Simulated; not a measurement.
# Charge state −1 of vanadium_Ca in CaC2 (C2/m), part 2 of 2

Aim: the structure, spin and electronic states of vanadium_Ca in CaC2 (C2/m) with charge −1. The model is a cell of 48 host atoms with 1 Ca taken out and 1 V put in.

Plane-wave PAW DFT, LDA; relaxation and single points of a defect supercell at fixed charge in a uniform background.

So far: Set-up; Geometry, LDA.

## (2) Geometry, LDA (continued)

Level of this step: plane-wave PAW DFT, LDA; relaxation of all atoms of a defect supercell at fixed charge in a uniform background.

Step by step (22 of 35):

```csv
step,energy less that of the first step (eV),largest force component (eV/Å)
1,0.0000,7.5661
3,-4.7765,1.1241
4,-5.1461,0.9560
6,-5.3358,1.1101
7,-5.3856,0.0781
9,-5.3914,0.0438
11,-5.3929,0.0545
12,-5.3934,0.0233
14,-5.3943,0.0152
16,-5.4023,0.2383
17,-5.4774,0.4309
19,-5.4883,1.0273
20,-5.5168,0.5227
22,-5.5124,1.3298
24,-5.6351,1.8182
25,-5.7821,3.4151
27,-6.5549,1.4295
29,-7.0630,0.2694
30,-7.0613,0.3367
32,-7.1051,0.2167
33,-7.1094,0.0335
35,-7.1106,0.0077
```

Relaxation steps 8, 18, 22, 30, 32 were tried and not accepted.

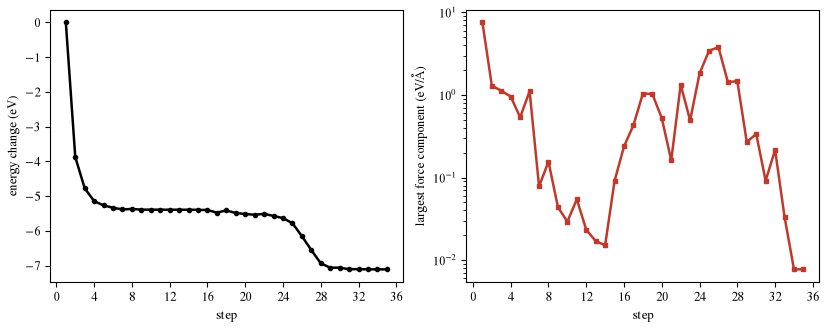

Energy and largest force along the relaxation.

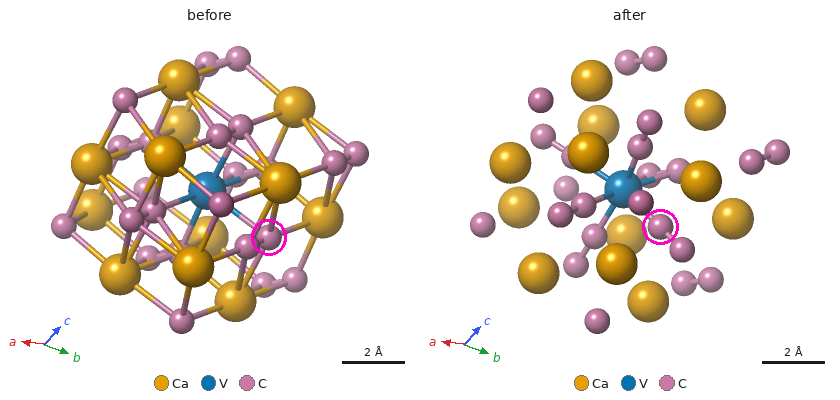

Before and after: the atoms that start within 5 Å of the centre. C44, which moves most, is ringed if it is among them.

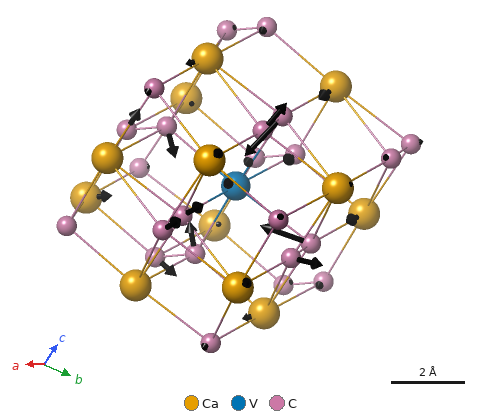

Displacements in the relaxation from the typed sites near the centre, exaggerated, the mean shift taken out; the longest in the cell stands for 0.92 Å.

The atoms that moved most (Å, from the sites as typed, ahead of the random displacement, the mean shift of all atoms taken out):

```csv
atom,dx,dy,dz,length
C44,-0.746,0.514,-0.186,0.924
C48,-0.744,-0.514,-0.186,0.923
C34,0.512,0.290,-0.081,0.594
C38,0.510,-0.289,-0.080,0.591
C45,0.463,-0.001,-0.273,0.538
C40,0.422,-0.001,-0.301,0.518
C19,0.021,0.513,-0.002,0.514
C23,0.022,-0.512,-0.002,0.512
```

The largest force component ends at 0.0077 eV/Å, within the tolerance of 0.01 eV/Å. The energy fell by 7.11 eV, counted from the randomly displaced start.

Neighbours of V6 at the end:

```csv
atom,distance (Å)
C23,2.022
C19,2.022
C48,2.030
C44,2.031
C45,2.126
C27,2.207
C22,2.220
C29,3.293
C25,3.293
C34,3.300
C38,3.301
```

## (3) Levels and charges at this geometry

This run also reports how far each state near the gap is spread.

Input file qm1.point/input.yaml:

```yaml
crystal:
  checkpoint: "../qm1.relax_smeared.run"
  host: checkpoint
total_charge: -1
basis:
  ecutwfc: 420
  xc_grid: 2
hamiltonian:
  xc: lda
kpoints:
  mp_grid: { grid: [1, 1, 1] }
scf:
  occupations: { method: fermi_dirac, width: 0.01 }
  max_iter: 80
output:
  forces: true
  eigenvalues: true
  charged_corrections:
    epsilon: [[4.32, 0.0, -0.05], [0.0, 3.7, 0.0], [-0.05, 0.0, 4.23]]
    static_epsilon: [[8.89, 0.0, 0.78], [0.0, 9.15, 0.0], [0.78, 0.0, 9.66]]
    defect_position: [0.626687, 0.527475, 0.400788]
  eigenstates: { localisation: true }
  populations: true
  band_densities: [{ bands: [v1, v1] }, { bands: [c1, c1] }]
  write_density: true
  write_potential: true
  volumetric_format: npy
  elf: true
checkpoint:
  write: "../qm1.point.run"
  compress: false
  write_wavefunctions: false
  write_every: 100000
```

Command:

```console
$ dft run input.yaml --threads 4 --pin off --max-ram 7536MiB --backend cpu --events-out ev --progress --plain --runs-dir out
```

Numbers of over 12 decimals in the logs are rounded to 6 here.

Log:

```text
[...]
crystal.checkpoint: the structure is that of <dir>, a `relax` run, at its step 35: its result, under lda at a charge of -1 e; 48 atoms read, 0 with a starting moment; no density is read with it (checkpoint.read); crystal.structure_sha256 for this input is
[...]
Crystal: 48 atoms, lattice volume = 720.296 Å³
Basis set: ecut = 420 eV, 14103 PW (Γ), exchange–correlation on 162×128×162 points (8 copies of the dense FFT grid, shifted against one another)
Bands: 194, of which v1, the nominal top of the filled ones, is band 146 counted from 1 (145 counted from 0)
Symmetry: 1 space group operations
[...]
k-points: 1
[...]
SCF iter   1: F=—  HF=-37213.776772 eV  |F-HF|=—  |Δ(HF+E_count)|=         —  Δρ=1.26e-2  dr2=1.41e0  ethr=1.77e-3  ⟨swp⟩=6.0  Hψ=778  notcnv=0  defer=23
[...]
SCF iter   8: F=-37213.309356 eV  HF=-37213.309356 eV  |F-HF|=2.19e-9  |Δ(HF+E_count)|=   7.26e-9  Δρ=9.01e-7  dr2=7.55e-9  ethr=3.42e-11  ⟨swp⟩=26.0  Hψ=1772  notcnv=0
SCF 1 converged in 8 iterations: F = -37213.309356 eV  dr2 = 7.55e-9
[...]
SCF converged after 8 iterations
Free energy (F): -37213.309356 eV
[...]
Internal energy: -37213.309356 eV  (E = F + TS)
E sigma→0 (E₀):  -37213.309356 eV
Fermi energy:    6.897385 eV
[...]
--- Forces (eV/Å), atoms counted from 1 ---
  atom   1  Ca    -0.00020314     0.00014153     0.00130309
  atom   2  Ca     0.00542113     0.00066777     0.00009600
  [... 3 atoms left out ...]
  atom   6  V      0.00156168    -0.00523835     0.00256181
  [... 12 atoms left out ...]
  atom  19  C      0.00131488     0.00048355    -0.00158462
  [... 2 atoms left out ...]
  atom  22  C     -0.00083768     0.00036985     0.00107082
  atom  23  C     -0.00028255     0.00108129    -0.00379198
  [... 3 atoms left out ...]
  atom  27  C      0.00456767    -0.00057762    -0.00445833
  [... 6 atoms left out ...]
  atom  34  C      0.00089844     0.00209157     0.00120002
  [... 3 atoms left out ...]
  atom  38  C      0.00456413    -0.00165565    -0.00075920
  [... 5 atoms left out ...]
  atom  44  C     -0.00166179     0.00574203    -0.00216698
  atom  45  C      0.00620682     0.00227749    -0.00517327
  [... 2 atoms left out ...]
  atom  48  C      0.00078099    -0.00108441     0.00234057
  max |Σ_I F_I| component: 1.54e-5 eV/Å
[...]
F Makov-Payne    = n/a  (the rows are of the electrons' constant alone; dft place-levels tells what screens the charge)
[...]
--- Band table (eV) ---
[...]
--- Löwdin populations: 48 sites ---
  site symbol       q [e]
     0     Ca      8.3717
     1     Ca      8.3327
  [... 3 atoms left out ...]
     5      V     12.2417
  [... 12 atoms left out ...]
    18      C      4.5326
  [... 2 atoms left out ...]
    21      C      4.7421
    22      C      4.5330
  [... 3 atoms left out ...]
    26      C      4.7141
  [... 6 atoms left out ...]
    33      C      4.8321
  [... 3 atoms left out ...]
    37      C      4.8329
  [... 5 atoms left out ...]
    43      C      4.5114
    44      C      4.3905
  [... 2 atoms left out ...]
    47      C      4.5113
  spilling = 0.014423 (of n_electrons = 292.000000)
--- Band densities, each state counted as filled ---
  window                                       electrons  max residual (eV)  cut levels
  bands: [v1, v1]                               2.000000             1.4e-9           0
  bands: [c1, c1]                               2.000000             2.8e-4           0
```

Elapsed: 3.7 s, on 4 threads of Intel Xeon Platinum 8488C (Sapphire Rapids), shared host; peak memory 0.88 GiB; 12 s of CPU time.

The column dr2 measures how far the density is from self-consistency, as an energy; F and HF (Harris–Foulkes) agree once it is small.

From eigenstates.tsv, first k-point; energies on the run's zero. The participation number counts the atoms that a state is spread over, of 48; bands count from 0.

```csv
spin,band,energy (eV),occupation,participation,largest share on,share
both,140,4.540,2.00,23.9,C37,0.07
both,141,4.547,2.00,12.8,C34,0.12
both,142,4.618,2.00,22.4,C45,0.08
both,143,4.778,2.00,12.7,C34,0.10
both,144,6.370,2.00,7.9,V6,0.30
both,145,6.582,2.00,7.3,V6,0.33
both,146,7.213,0.00,4.3,V6,0.47
both,147,7.657,0.00,20.5,C46,0.09
both,148,7.719,0.00,21.1,C43,0.08
both,149,7.862,0.00,21.7,C41,0.10
both,150,7.957,0.00,30.1,Ca2,0.06
```

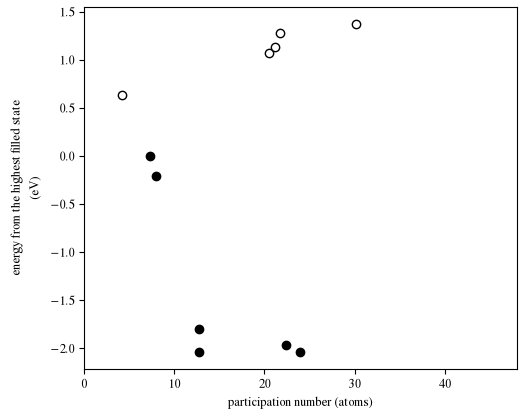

States next to the filling edge at the first k-point: energy against spread. Filled marks are occupied, open marks empty.

Under LDA at the zone centre alone, the highest filled state is spread over 7 of 48 atoms, and the lowest empty one, 0.63 eV above it, is spread over 4 of 48 atoms.

Valence electrons by atom (Löwdin), nearest atoms first, with the excess over far atoms of the same element, which can also hold differences between inequivalent host sites (the log counts sites from 0):

```csv
atom,distance from the centre (Å),electrons,excess
V6,0.29,12.242,-
C48,1.83,4.511,-0.184
C44,1.85,4.511,-0.184
C45,1.97,4.390,-0.305
C23,2.18,4.533,-0.163
C19,2.19,4.533,-0.163
C22,2.33,4.742,0.046
C27,2.44,4.714,0.018
```

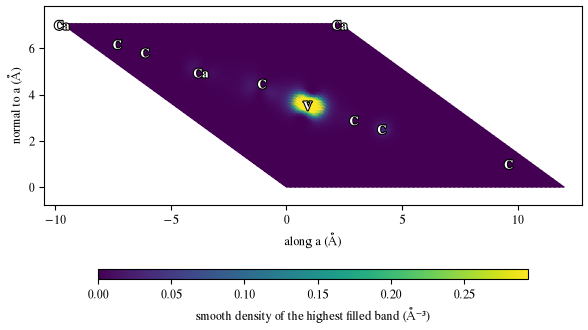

Smooth density of the highest filled band in the ac plane at fractional y = 0.527, through the centre, with atoms of Ca and V and C within 0.45 Å of it.

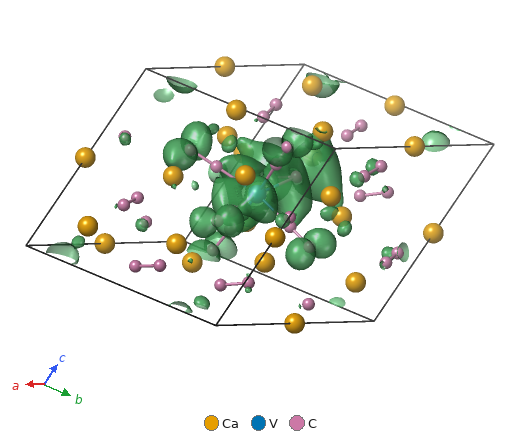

Surface of smooth density of the highest filled band = 0.0068 Å⁻³, which holds about 70 % of the integral of its size.

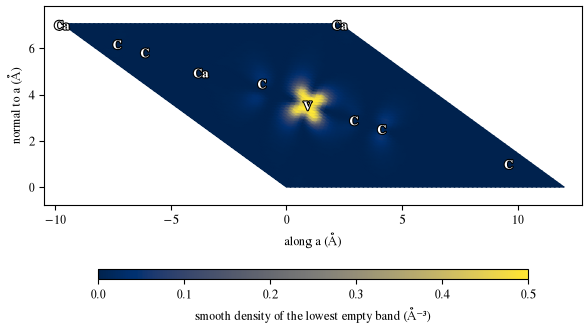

Smooth density of the lowest empty band in the ac plane at fractional y = 0.527, through the centre, with atoms of Ca and V and C within 0.45 Å of it.

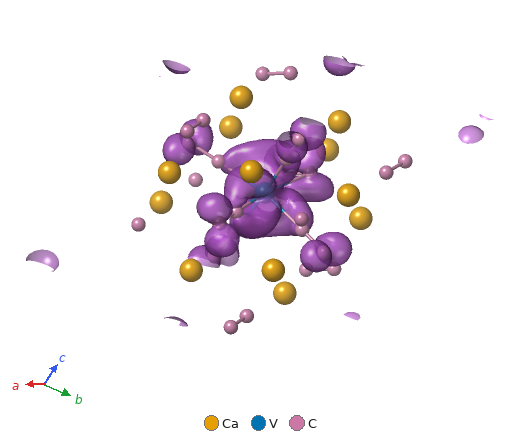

Surface of smooth density of the lowest empty band = 0.011 Å⁻³, which holds about 70 % of the integral of its size. Atoms within 5.5 Å of the centre are drawn.

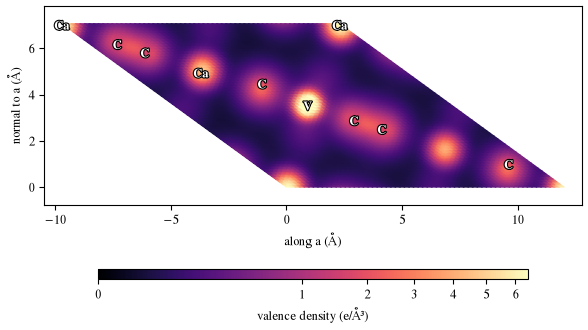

Valence density in the ac plane at fractional y = 0.527, through the centre, with atoms of Ca and V and C within 0.45 Å of it. It is the smooth field of the valence electrons, not physical close to the nuclei. The colour scale is stretched toward low values.

## (4) Summary of results

```yaml
charge: −1
total_moment: none, the run has no spin polarisation
energy_gained_in_the_first_finished_relaxation_of_this_state_as_set_up: 7.11 eV, from the randomly displaced start
largest_displacement_from_the_ideal_sites: 0.92 Å
neighbours_of_v6: C 2.02, C 2.02, C 2.03, C 2.03, C 2.13, C 2.21, C 2.22 Å
move_of_v6_off_its_site: 0.28 Å
highest_filled_state_at_the_first_k_point: spread over 7 of 48 atoms
lowest_empty_state_at_the_first_k_point: 0.63 eV above it, spread over 4 of 48 atoms
```

What this shows: At charge −1 the cell relaxes by 7.11 eV from its start (a figure that depends in part on that start) in its first finished relaxation; after the last one (LDA) atoms stand up to 0.92 Å from the ideal sites; at the first k-point the highest filled state is spread over 7 of 48 atoms and the lowest empty one lies 0.63 eV above it. The energy fell by 7.111 eV from the randomly displaced start; against the sites as typed, C44 ends farthest off, by 0.92 Å, once the mean shift is taken out. Keep in mind: sampling at the zone centre alone can move energies of charged and open-shell states by tenths of an eV or more in cells of this size; the images are only 7.4 Å apart; LDA makes the gap too small and tends to spread out bound carriers.

[Logs are printed without paths, hosts, clocks, repeated set-up lines and the standing remarks that a program may print on its own settings, such as how far it seeks lower states.]

[Hosts, paths, dates, database ids (printed as entryN), source tags and the programs' standing remarks are cut or masked in the printed files.]

[A defect's name tells the site on which it was built; relaxed atoms can leave that site.]

[For some hosts the program warned that the k-mesh of the response run may be too coarse for force constants and the static dielectric constant; such warnings are not shown here.]
